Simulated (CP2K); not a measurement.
**r2SCAN/TZV2P-MOLOPT-SCAN-GTH (core potential) run of CH2S (methanethial)**

What is the energy change on altering one bond length of CH2S (methanethial) at r2SCAN/TZV2P-MOLOPT-SCAN-GTH (core potential)? 

Program for the calculation: CP2K 2026.2.

1 further run of the same task is left out (set aside as unsound or not needed).

**Measured values to compare with.**

NIST CCCBDB quotes, for the gas: dipole moment 1.65 D.

The results are compared with them further down.

### 1 The structure to begin with

CH2S has 4 atoms, charge 0, and is taken as a singlet. As SMILES, `C=S`. The shape is that of a PBE0-D4/def2-TZVP optimisation.

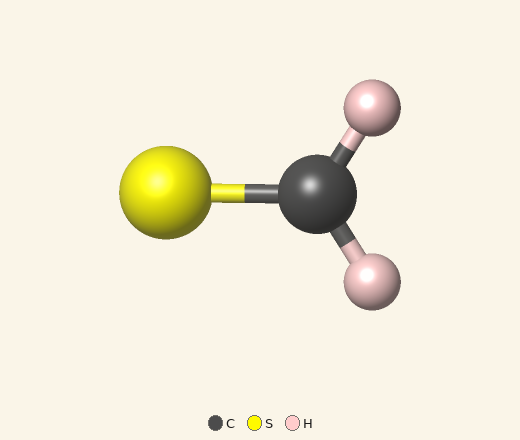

Viewed from a chosen angle; carbon dark grey, sulfur yellow, hydrogen pink.

### 2 The energy at r2SCAN/TZV2P-MOLOPT-SCAN-GTH (core potential)

The input, molecule.xyz:

```xyz
4

C     -0.096100    -0.033540    -0.040190
S      1.308390     0.456540     0.547110
H     -0.972060    -0.177290     0.593080
H     -0.240220    -0.245710    -1.100000
```

The input, run.inp:

```
&GLOBAL
  PROJECT_NAME run
  RUN_TYPE ENERGY
  PRINT_LEVEL MEDIUM
&END

&FORCE_EVAL
  METHOD QUICKSTEP
  &DFT
    BASIS_SET_FILE_NAME BASIS_MOLOPT_UZH
    POTENTIAL_FILE_NAME POTENTIAL_UZH
    &QS
      METHOD GPW
      EPS_DEFAULT 1.0E-10
    &END
    &MGRID
      CUTOFF 550
      REL_CUTOFF 50
      NGRIDS 4
    &END
    &POISSON
      PERIODIC NONE
      POISSON_SOLVER MULTIPOLE
    &END
    # SCF settings
    &SCF
      SCF_GUESS ATOMIC
      EPS_SCF 1.0E-06
      MAX_SCF 100
      ADDED_MOS 10
      &DIAGONALIZATION
        ALGORITHM STANDARD
      &END
      &MIXING
        METHOD DIRECT_P_MIXING
        ALPHA 0.4
      &END
    &END
    &XC
      &XC_FUNCTIONAL
        &MGGA_X_R2SCAN
        &END
        &MGGA_C_R2SCAN
        &END
      &END
    &END
    # extra output
    &PRINT
      &MOMENTS
        PERIODIC F
        REFERENCE COM
        MAX_MOMENT 1
      &END
      &MO ON
        ENERGIES T
        OCCUPATION_NUMBERS T
        NDIGITS 6
        &EACH
          QS_SCF 0
        &END
        ADD_LAST NUMERIC
      &END
      &HIRSHFELD OFF
      &END
    &END
  &END
  &SUBSYS
    &CELL
      ABC 9.3 7.7 8.7
      PERIODIC NONE
    &END
    &TOPOLOGY
      COORD_FILE_NAME molecule.xyz
      COORD_FILE_FORMAT XYZ
      &CENTER_COORDINATES
      &END
    &END
    &KIND C
      BASIS_SET TZV2P-MOLOPT-SCAN-GTH-q4
      POTENTIAL GTH-SCAN-q4
    &END
    &KIND S
      BASIS_SET TZV2P-MOLOPT-SCAN-GTH-q6
      POTENTIAL GTH-SCAN-q6
    &END
    &KIND H
      BASIS_SET TZV2P-MOLOPT-SCAN-GTH-q1
      POTENTIAL GTH-SCAN-q1
    &END
  &END
&END
```

Started as:

```console
$ OMP_NUM_THREADS=1 cp2k.psmp run.inp > run.out
```

Log:

```text
CP2K| version string:                                       CP2K version 2026.2
[...]
 GLOBAL| Method name                                                        CP2K
[...]
 GLOBAL| Run type                                                         ENERGY
[...]
 DFT| Spin restricted Kohn-Sham (RKS) calculation                            RKS
 DFT| Multiplicity                                                             1
[...]
 DFT| Charge                                                                   0
[...]
 FUNCTIONAL| MGGA_X_R2SCAN:
[...]
 FUNCTIONAL| MGGA_C_R2SCAN:
[...]
 QS| Method:                                                                 GPW
[...]
 QS| Density cutoff [a.u.]:                                                275.0
[...]
 QS| Relative density cutoff [a.u.]:                                        25.0
[...]
                             - Atoms:                                          4
[...]
                             - Spherical basis functions:                     86
[...]
 Number of electrons:                                                         12
[...]
     1 P_Mix/Diag. 0.40E+00    1.7     0.90821799       -16.8351346678 -1.68E+01
[...]
    14 DIIS/Diag.  0.14E-06    1.9     0.00000015       -17.0358553127 -2.72E-12
  *** SCF run converged in    14 steps ***
[...]
  Overlap energy of the core charge distribution:               0.00000061081683
  Self energy of the core charge distribution:                -40.92052501321702
  Core Hamiltonian energy:                                     10.46889113784074
  Hartree energy:                                              18.04969226422398
  Exchange-correlation energy:                                 -4.63391431234274
  Total energy:                                               -17.03585531267821
[...]
                     Mulliken Population Analysis
 #  Atom  Element  Kind  Atomic population                           Net charge
       1     C        1          3.844373                              0.155627
       2     S        2          6.300507                             -0.300507
       3     H        3          0.927918                              0.072082
       4     H        3          0.927202                              0.072798
 # Total charge                             12.000000                 -0.000000
[...]
  Dipole moment [Debye]
    X= -0.1530331E+01 Y= -0.5390889E+00 Z= -0.6478247E+00  Total=      1.7470567
 ENERGY| Total FORCE_EVAL ( QS ) energy [hartree]            -17.035855312678212
[...]
```

Run time: 29 s. Hardware: 1 thread of Arm Neoverse V1, shared host; peak memory 0.88 GiB.

### 3 The distorted shape at the same level

The input, job.inp:

```
&GLOBAL
    PROJECT job
    RUN_TYPE ENERGY
    PRINT_LEVEL MEDIUM
&END GLOBAL

&FORCE_EVAL
    METHOD QUICKSTEP
    &DFT
        BASIS_SET_FILE_NAME BASIS_MOLOPT_UZH
        POTENTIAL_FILE_NAME POTENTIAL_UZH
        CHARGE 0
        MULTIPLICITY 1
        &QS
            METHOD GPW
            EPS_DEFAULT 1.0E-10
        &END QS
        &MGRID
            CUTOFF 550
            REL_CUTOFF 50
            NGRIDS 4
        &END MGRID
        &POISSON
            PERIODIC NONE
            POISSON_SOLVER MULTIPOLE
        &END POISSON
        &SCF
            SCF_GUESS ATOMIC
            EPS_SCF 1.0E-06
            MAX_SCF 30
            &OT ON
                MINIMIZER DIIS
                PRECONDITIONER FULL_SINGLE_INVERSE
            &END OT
            &OUTER_SCF
                EPS_SCF 1.0E-06
                MAX_SCF 8
            &END OUTER_SCF
        &END SCF
        # exchange and correlation
        &XC
            &XC_FUNCTIONAL
                &MGGA_X_R2SCAN
                &END MGGA_X_R2SCAN
                &MGGA_C_R2SCAN
                &END MGGA_C_R2SCAN
            &END XC_FUNCTIONAL
        &END XC
        # extra output
        &PRINT
            &MOMENTS
                PERIODIC F
                REFERENCE COM
                MAX_MOMENT 1
            &END MOMENTS
            &MO_CUBES
                NLUMO 1
                NHOMO -1
                WRITE_CUBE F
            &END MO_CUBES
            &HIRSHFELD OFF
            &END HIRSHFELD
        &END PRINT
    &END DFT
    &SUBSYS
        # box in angstrom
        &CELL
            ABC [angstrom] 9.3 7.7 8.9
            PERIODIC NONE
        &END CELL
        &COORD
            C     -0.074478    -0.001708     0.118814
            S      1.330012     0.488372     0.706114
            H     -0.950438    -0.145458     0.752084
            H     -0.240220    -0.245710    -1.100000
        &END COORD
        &TOPOLOGY
            &CENTER_COORDINATES
            &END CENTER_COORDINATES
        &END TOPOLOGY
        &KIND C
            BASIS_SET TZV2P-MOLOPT-SCAN-GTH-q4
            POTENTIAL GTH-SCAN-q4
        &END KIND
        &KIND S
            BASIS_SET TZV2P-MOLOPT-SCAN-GTH-q6
            POTENTIAL GTH-SCAN-q6
        &END KIND
        &KIND H
            BASIS_SET TZV2P-MOLOPT-SCAN-GTH-q1
            POTENTIAL GTH-SCAN-q1
        &END KIND
    &END SUBSYS
&END FORCE_EVAL
```

Started as:

```console
$ OMP_NUM_THREADS=1 cp2k.psmp job.inp > job.out
```

Log:

```text
CP2K| version string:                                       CP2K version 2026.2
[...]
 GLOBAL| Method name                                                        CP2K
[...]
 GLOBAL| Run type                                                         ENERGY
[...]
 DFT| Spin restricted Kohn-Sham (RKS) calculation                            RKS
 DFT| Multiplicity                                                             1
[...]
 DFT| Charge                                                                   0
[...]
 FUNCTIONAL| MGGA_X_R2SCAN:
[...]
 FUNCTIONAL| MGGA_C_R2SCAN:
[...]
 QS| Method:                                                                 GPW
[...]
 QS| Density cutoff [a.u.]:                                                275.0
[...]
 QS| Relative density cutoff [a.u.]:                                        25.0
[...]
                             - Atoms:                                          4
[...]
                             - Spherical basis functions:                     86
[...]
 Number of electrons:                                                         12
[...]
     1 OT DIIS     0.80E-01    1.7     0.15354788       -15.8464645874 -1.58E+01
[...]
     7 OT DIIS     0.80E-01    2.1     0.00000039       -17.0241245536 -6.31E-11
  *** SCF run converged in     7 steps ***
[...]
  Overlap energy of the core charge distribution:               0.00000035818491
  Self energy of the core charge distribution:                -40.92052501321702
  Core Hamiltonian energy:                                     10.32081853021135
  Hartree energy:                                              18.15805944683380
  Exchange-correlation energy:                                 -4.58247787564439
  Total energy:                                               -17.02412455363136
[...]
                     Mulliken Population Analysis
 #  Atom  Element  Kind  Atomic population                           Net charge
       1     C        1          3.850200                              0.149800
       2     S        2          6.294840                             -0.294840
       3     H        3          0.937349                              0.062651
       4     H        3          0.917611                              0.082389
 # Total charge                             12.000000                 -0.000000
[...]
  Dipole moment [Debye]
    X= -0.1444828E+01 Y= -0.4944642E+00 Z= -0.5244195E+00  Total=      1.6146330
[...]
 HOMO - LUMO gap [eV] :    2.290619
 ENERGY| Total FORCE_EVAL ( QS ) energy [hartree]            -17.024124553631363
[...]
```

It took 75 s on 1 thread of Arm Neoverse V1, shared host; peak memory 0.88 GiB.

### 4 Results

Level: r2SCAN/TZV2P-MOLOPT-SCAN-GTH (core potential).

| quantity | value |
| --- | --- |
| first shape: total energy | -17.03586 Eh |
| first shape: dipole moment | 1.75 D |
| first shape: HOMO energy | -5.59 eV |
| first shape: LUMO energy | -3.33 eV |
| first shape: HOMO–LUMO gap | 2.26 eV |
| distorted shape: total energy | -17.02412 Eh |
| distorted shape: dipole moment | 1.61 D |
| distorted shape: HOMO energy | -5.63 eV |
| distorted shape: LUMO energy | -3.34 eV |
| distorted shape: HOMO–LUMO gap | 2.29 eV |
| energy change with the C1–H4 bond stretched from 1.090 to 1.254 Å | 0.319 eV |

With the C1–H4 bond stretched from 1.090 to 1.254 Å the energy rises by 0.32 eV (7.4 kcal/mol). The first shape isn't relaxed at this level, so the change isn't measured from a minimum. The measured dipole moment is 1.65 D (NIST CCCBDB); the computed value is 0.10 D (6 %) too high.
